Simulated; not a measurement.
# Cr_Si in SiO2 (P3_121), charge 0, part 2 of 2

One charge state (0) of a substitutional impurity in SiO2 (P3_121), run in a cell of 72 host atoms with 1 Si taken out and 1 Cr put in.

Plane-wave PAW DFT, r2SCAN; relaxation and single points of a defect supercell.

So far: Set-up; Relaxation, r2SCAN.

### Step 2. Relaxation, r2SCAN (continued)

Level of this step: plane-wave PAW DFT, r2SCAN; relaxation of all atoms of a defect supercell; PAW set soft_1.

Relaxation path:

```
step  energy less that of the first step (eV)  largest force component (eV/Å)
   1                                   0.0000                          7.3446
   2                                  -3.0241                          2.9477
   3                                  -4.7264                          0.2624
   4                                  -4.7475                          0.2963
   5                                  -4.7519                          0.0172
   6                                  -4.7519                          0.0173
```

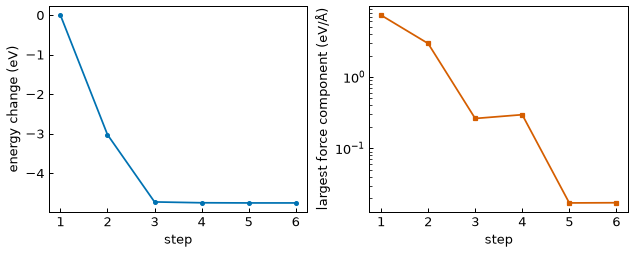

Energy and largest force along the relaxation.

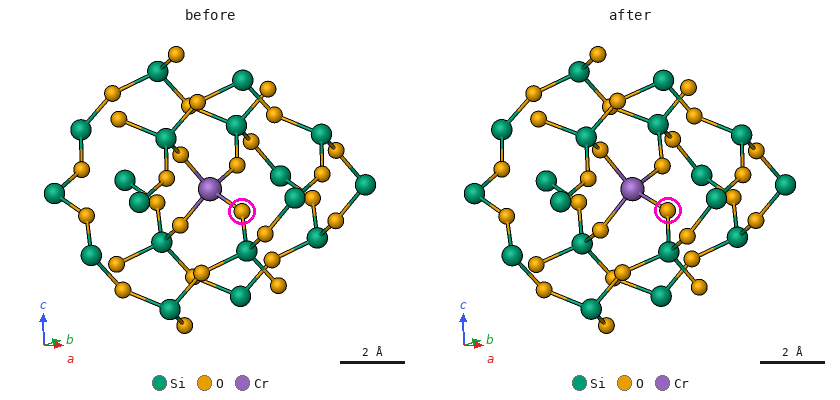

Before and after: the atoms that start within 5 Å of the centre. O9, which moves most, is ringed if it is among them.

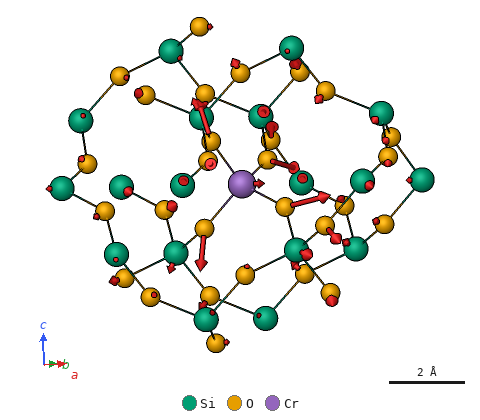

Displacements in the relaxation from the typed sites near the centre, exaggerated, the mean shift taken out; the longest in the cell stands for 0.20 Å.

The atoms that moved most (Å, from the sites as typed, ahead of the random displacement, the mean shift of all atoms taken out):

```
atom      dx      dy      dz  length
  O9   0.191   0.053   0.039   0.202
 O14  -0.046   0.193  -0.038   0.202
 O16  -0.070   0.003   0.151   0.167
  O4   0.038  -0.058  -0.151   0.166
 O40   0.108  -0.028  -0.062   0.128
 O34  -0.078   0.079   0.062   0.127
Si38   0.089  -0.017  -0.021   0.093
Si30  -0.058   0.068   0.021   0.092
```

The largest force component ends at 0.0173 eV/Å, within the tolerance of 0.02 eV/Å. The energy fell by 4.75 eV, counted from the randomly displaced start.

Neighbours of Cr10 at the end:

```
atom  distance (Å)
  O9         1.752
 O14         1.752
 O16         1.754
  O4         1.754
Si12         3.121
 Si2         3.122
Si30         3.132
Si38         3.133
```

### Step 3. Single point

The relaxed structure is kept and the sampling changed to a 2×2×2 shifted mesh. This run also reports how far each state near the gap is spread, and the spin density at the nuclei.

The sampling is now a 2×2×2 shifted mesh.

File q0_M2.point/input.yaml:

```yaml
crystal:
  checkpoint: "../q0_M2.relax.run"
  host: checkpoint
basis:
  ecutwfc: 500
  xc_grid: 2
hamiltonian:
  xc: r2scan
  pseudopotentials: { kind: paw, paw: { folder: soft_1 } }
kpoints:
  mp_grid: { grid: [2, 2, 2], shift: [0.5, 0.5, 0.5] }
magnetization:
  spin_polarized: true
  initial_magnetization: 2
  spin_locking: { lock_magnetization: hard }
scf:
  occupations: { method: fermi_dirac, width: 0.01 }
  max_iter: 80
output:
  forces: true
  eigenvalues: true
  charged_corrections:
    epsilon: [2.49, 2.49, 2.52]
    static_epsilon: [4.64, 4.64, 4.86]
    defect_position: [0.265514, 0.265514, 0.5]
  eigenstates: { localisation: true }
  populations: true
  efg: {}
  band_densities: [{ bands: [v1, v1] }, { bands: [c1, c1] }]
  write_density: true
  write_potential: true
  volumetric_format: npy
checkpoint:
  read: "../q0_M2.relax.run"
  write: "../q0_M2.point.run"
  compress: false
  write_wavefunctions: false
  write_every: 100000
```

Run with:

```bash
$ dft run input.yaml --threads 4 --pin off --max-ram 15073MiB --backend cpu --events-out ev --progress --plain --runs-dir out
```

Numbers of over 12 decimals in the logs are rounded to 6 here.

The log of the run:

```text
[...]
crystal.checkpoint: the structure is that of <dir>, a `relax` run, at its step 6: its result, under r2scan at a charge of 0 e; 72 atoms read, 1 with a starting moment; crystal.structure_sha256 for this input is
[...]
Crystal: 72 atoms, lattice volume = 908.797 Å³
Basis set: ecut = 500 eV, 23025 PW (Γ), exchange–correlation on 144×144×160 points (8 copies of the dense FFT grid, shifted against one another)
Bands: 270, of which v1, the nominal top of the filled ones, is band 197 counted from 1 (196 counted from 0)
Symmetry: 1 space group operations
[...]
k-points: 4 of 8 (time reversal used)
[...]
Stability of the state it starts from, as read at its close in the collinear treatment: not read, because the mixer in use, unlike msr1, does not test its closes by its own steps (another_mixer); its run was given moments
Starting moments: Σ|m| = 2 μB on 1 of 72 sites; this step starts from the density that it was given
[...]
SCF iter   5: F=-45462.207737 eV  HF=-45462.207737 eV  |F-HF|=8.08e-9  |Δ(HF+E_count)|=   3.54e-8  Δρ=1.03e-6 (↑1.03e-6 ↓1.02e-6)  dr2=3.44e-8  dr2_τ=2.64e-10  dr2_m=1.19e-10  M=2.000 μB ∫|m|=2.168 μB  ethr=2.54e-11  ⟨swp⟩=12.4  Hψ=14313  notcnv=0
SCF 1 converged in 5 iterations: F = -45462.207737 eV  dr2 = 3.44e-8
[...]
this state was not tested for a lower state beside it, because the mixer in use, unlike msr1, does not test its closes by its own steps (another_mixer; see scf.mixing.algorithm and scf.lower_state_search)
SCF converged after 5 iterations
Magnetization: 2.0000 μB (198.0000 up, 196.0000 down)
Absolute magnetization: 2.1775 μB (∫|ρ↑−ρ↓|, with the PAW one-centre terms)
[...]
Per-site moments (μB) at R_I (Å): [(2.7089560709035465e-6, 0.665772), (0.00141482, 0.663732), (3.438901708072226e-5, 0.664725), [... 69 left out ...]
Free energy (F): -45462.207737 eV
[...]
Internal energy: -45462.207737 eV  (E = F + TS)
E sigma→0 (E₀):  -45462.207737 eV
Fermi energy:    5.060509 (↑ 5.060509, ↓ 4.568649) eV
[...]
--- Forces (eV/Å), atoms counted from 1 ---
  atom   1  Si    -0.00582645    -0.00331502    -0.00374537
  atom   2  Si    -0.00274992     0.00336554    -0.00108312
  [... 1 atom left out ...]
  atom   4  O      0.00312090     0.00170092     0.00376795
  [... 4 atoms left out ...]
  atom   9  O      0.00508760    -0.00029038    -0.00550722
  atom  10  Cr    -0.01014601    -0.01270744    -0.00094704
  [... 1 atom left out ...]
  atom  12  Si     0.00193353    -0.00869169     0.00929823
  [... 1 atom left out ...]
  atom  14  O     -0.00413619     0.00265898     0.00466433
  [... 1 atom left out ...]
  atom  16  O     -0.00026676     0.00418839    -0.00628395
  [... 13 atoms left out ...]
  atom  30  Si    -0.00082720    -0.00326942     0.00056038
  [... 1 atom left out ...]
  atom  32  O      0.00163725    -0.00042580    -0.00736673
  [... 5 atoms left out ...]
  atom  38  Si    -0.00466060    -0.00082634     0.00164709
  [... 34 atoms left out ...]
  max |Σ_I F_I| component: 7.29e-4 eV/Å
--- PAW observables at the nuclei: V_zz in 10²¹ V/m², potentials from the cell's mean, atoms counted from 1 ---
  [... 2 lines on atoms farther from the defect left out ...]
  atom   2  Si V_zz =    -0.592714   η = 0.7516   by run symmetry: allowed
            electrostatic potential = -1354.247439 V   contact ρ = 12845.506391 e/Å³   contact ρ_s (e/Å³): all electrons +0.089594, valence +0.089306
  [... 2 lines on atoms farther from the defect left out ...]
  atom   4  O  V_zz =    +7.114439   η = 0.4791   by run symmetry: allowed
[...]
atom   9  O  V_zz =    +7.432400   η = 0.3440   by run symmetry: allowed
[...]
atom  10  Cr V_zz =    -0.858931   η = 0.3166   by run symmetry: allowed
[...]
atom  12  Si V_zz =    -0.594956   η = 0.7374   by run symmetry: allowed
[...]
atom  14  O  V_zz =    +7.425523   η = 0.3451   by run symmetry: allowed
[...]
atom  16  O  V_zz =    +7.108457   η = 0.4805   by run symmetry: allowed
[...]
atom  30  Si V_zz =    +0.817565   η = 0.7744   by run symmetry: allowed
[...]
atom  32  O  V_zz =    +8.989722   η = 0.2227   by run symmetry: allowed
[...]
atom  38  Si V_zz =    +0.819083   η = 0.7760   by run symmetry: allowed
[...]
--- Band table (eV; the first three rows and the last of 8) ---
[...]
[... further k-points left out ...]
--- Löwdin populations: 72 sites ---
  site symbol       q [e]    m [muB]
     0     Si      2.1982     0.0001
     1     Si      2.2235     0.0079
  [... 1 atom left out ...]
     3      O      6.7083     0.0438
  [... 4 atoms left out ...]
     8      O      6.7048     0.0507
     9     Cr     12.4974     1.7053
  [... 1 atom left out ...]
    11     Si      2.2235     0.0079
  [... 1 atom left out ...]
    13      O      6.7047     0.0505
  [... 1 atom left out ...]
    15      O      6.7081     0.0438
  [... 13 atoms left out ...]
    29     Si      2.2233     0.0086
  [... 1 atom left out ...]
    31      O      6.7916     0.0009
  [... 5 atoms left out ...]
    37     Si      2.2232     0.0086
  [... 34 atoms left out ...]
  spilling = 0.013166 (of n_electrons = 394.000000)
--- Band densities, each state counted as filled ---
  window                                       electrons  max residual (eV)  cut levels
  bands: [v1, v1]                    1.000000 + 1.000000             2.3e-4           0
  bands: [c1, c1]                    1.000000 + 1.000000             2.3e-4           0
```

The job ended after 3.4 min (4 threads of Arm Neoverse V2, shared host; peak memory 6.3 GiB; 13 min of CPU time).

In the SCF lines HF is the Harris–Foulkes energy and dr2 the Hartree energy of the density residual, in eV; the loop may stop once dr2 is under the threshold and the program's other checks hold. Hψ counts applications of the Hamiltonian.

Under r2SCAN at a 2×2×2 shifted mesh the largest force component on this structure is 0.02 eV/Å.

From eigenstates.tsv, first k-point; energies on the run's zero. The participation number counts the atoms that a state is spread over, of 72; bands count from 0.

```
spin  band  energy (eV)  occupation  participation  largest share on  share
down   190        1.958        1.00           39.5               O68   0.04
down   191        1.983        1.00           41.2               O54   0.05
down   192        2.006        1.00           35.2               O23   0.06
down   193        2.019        1.00           37.6               O41   0.05
down   194        2.045        1.00           42.4               O63   0.04
down   195        2.061        1.00           35.4               O16   0.06
down   196        7.068        0.00            1.7              Cr10   0.77
down   197        7.101        0.00            1.9              Cr10   0.71
down   198        7.121        0.00            1.7              Cr10   0.77
down   199        7.274        0.00            2.0              Cr10   0.70
down   200        7.318        0.00            2.0              Cr10   0.69
  up   192        1.991        1.00           28.9                O5   0.08
  up   193        2.013        1.00           33.2               O68   0.06
  up   194        2.034        1.00           47.2               O36   0.04
  up   195        2.043        1.00           40.0               O63   0.05
  up   196        3.794        1.00            2.6              Cr10   0.60
  up   197        3.925        1.00            2.8              Cr10   0.57
  up   198        6.196        0.00            2.1              Cr10   0.68
  up   199        6.359        0.00            2.1              Cr10   0.67
  up   200        6.419        0.00            2.2              Cr10   0.65
  up   201        9.560        0.00           67.4               O61   0.02
  up   202       10.277        0.00           53.5               O32   0.03
```

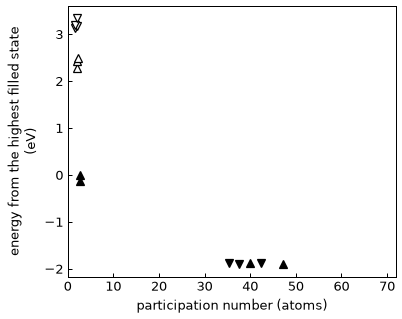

States next to the filling edge at the first k-point: energy against spread. Filled marks are occupied, open marks empty; triangles up and down are the spins.

Under r2SCAN at the first k-point of a 2×2×2 shifted mesh, the highest filled state is spin up, spread over 3 of 72 atoms, and the lowest empty one, 2.27 eV above it, is spin up, spread over 2 of 72 atoms.

Löwdin populations of the atoms near the centre, and their excess over far atoms of the same element, which can also hold differences between inequivalent host sites (the log counts sites from 0):

```
atom  distance from the centre (Å)  electrons  excess
Cr10                          0.05     12.497       -
 O16                          1.72      6.708  -0.083
  O4                          1.72      6.708  -0.083
  O9                          1.78      6.705  -0.087
 O14                          1.79      6.705  -0.087
Si12                          3.09      2.223   0.024
 Si2                          3.10      2.223   0.024
Si38                          3.15      2.223   0.024
```

The largest moments in the atoms' spheres: Cr10 1.48, O9 0.03, O14 0.03, O4 0.02, O16 0.02, Si38 0.00 μB.

Contact couplings A = (2/3) μ0 ge μB gN μN ρs / (2S h), for each element's most abundant magnetic isotope:

```
atom  isotope  distance from the centre (Å)  contact spin density (e/Å³)  A (MHz)
Cr10     53Cr                          0.05                        -1.31     24.5
Si30     29Si                          3.15                       0.0908     -6.0
Si38     29Si                          3.15                       0.0906     -6.0
Si12     29Si                          3.09                       0.0898     -5.9
 Si2     29Si                          3.10                       0.0896     -5.9
 O14      17O                          1.79                       0.0352     -1.6
  O9      17O                          1.78                       0.0352     -1.6
 O16      17O                          1.72                       0.0296     -1.3
  O4      17O                          1.72                       0.0293     -1.3
 O42      17O                          4.05                       0.0180     -0.8
```

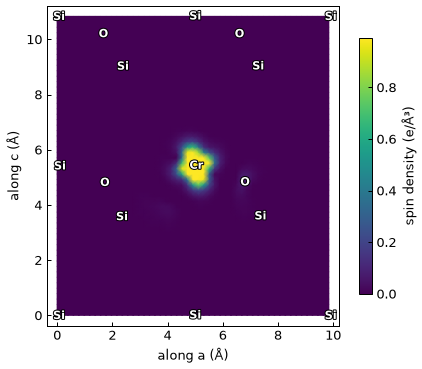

Spin density in the ac plane at fractional y = 0.266, through the centre, with atoms of Si and O and Cr within 0.45 Å of it.

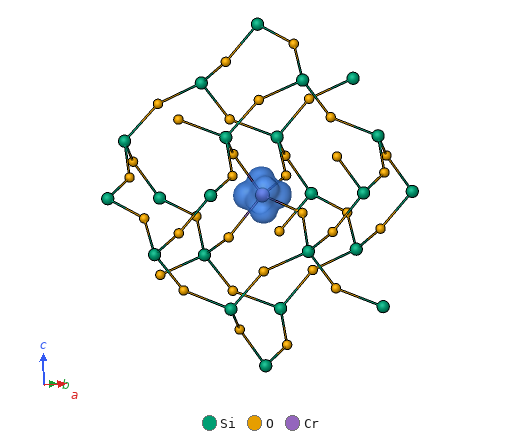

Surface of spin density = 0.2 e/Å³, which holds about 70 % of the integral of its size. Atoms within 5.5 Å of the centre are drawn.

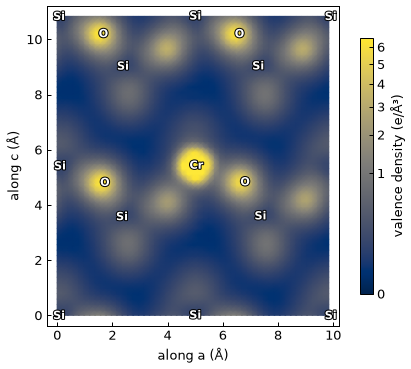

Valence density in the ac plane at fractional y = 0.266, through the centre, with atoms of Si and O and Cr within 0.45 Å of it. It is the smooth field of the valence electrons, not physical close to the nuclei. The colour scale is stretched toward low values.

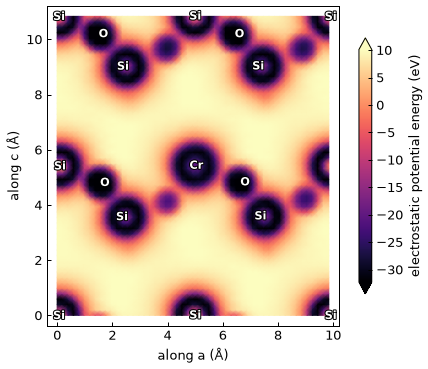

Electrostatic potential energy in the ac plane at fractional y = 0.266, through the centre, with atoms of Si and O and Cr within 0.45 Å of it. With pseudopotentials it is smooth inside the atoms' cores, unlike the true potential.

### Step 4. Results

```yaml
charge: 0
total_moment: 2.00 μB, locked in the input
energy_gained_in_the_first_finished_relaxation_of_this_state_as_set_up: 4.75 eV, from the randomly displaced start
largest_displacement_from_the_ideal_sites: 0.20 Å
neighbours_of_cr10: O 1.75, O 1.75, O 1.75, O 1.75, Si 3.12, Si 3.12, Si 3.13, Si 3.13 Å
move_of_cr10_off_its_site: 0.05 Å
highest_filled_state_at_the_first_k_point: spin up, spread over 3 of 72 atoms
lowest_empty_state_at_the_first_k_point: 2.27 eV above it, spin up, spread over 2 of 72 atoms
largest_moment_in_an_atom_s_sphere: 1.48 μB on Cr10
largest_contact_hyperfine_coupling: 25 MHz (53Cr, Cr10)
```

**Reading.** At charge 0 the cell relaxes by 4.75 eV from its start (a figure that depends in part on that start) in its first finished relaxation; after the last one (r2SCAN) atoms stand up to 0.20 Å from the ideal sites; at the first k-point the highest filled state is spread over 3 of 72 atoms and the lowest empty one lies 2.27 eV above it. The energy fell by 4.752 eV from the randomly displaced start; against the sites as typed, O9 ends farthest off, by 0.20 Å, once the mean shift is taken out. Keep in mind: r2SCAN makes the gap too small and tends to spread out bound carriers.

[Logs are printed without paths, hosts, clocks, repeated set-up lines and the standing remarks that a program may print on its own settings, such as how far it seeks lower states.]

[Hosts, paths, dates, database ids (printed as entryN), source tags and the programs' standing remarks are cut or masked in the printed files.]

[A defect's name tells the site on which it was built; relaxed atoms can leave that site.]

[For some hosts the program warned that the k-mesh of the response run may be too coarse for force constants and the static dielectric constant; such warnings are not shown here.]
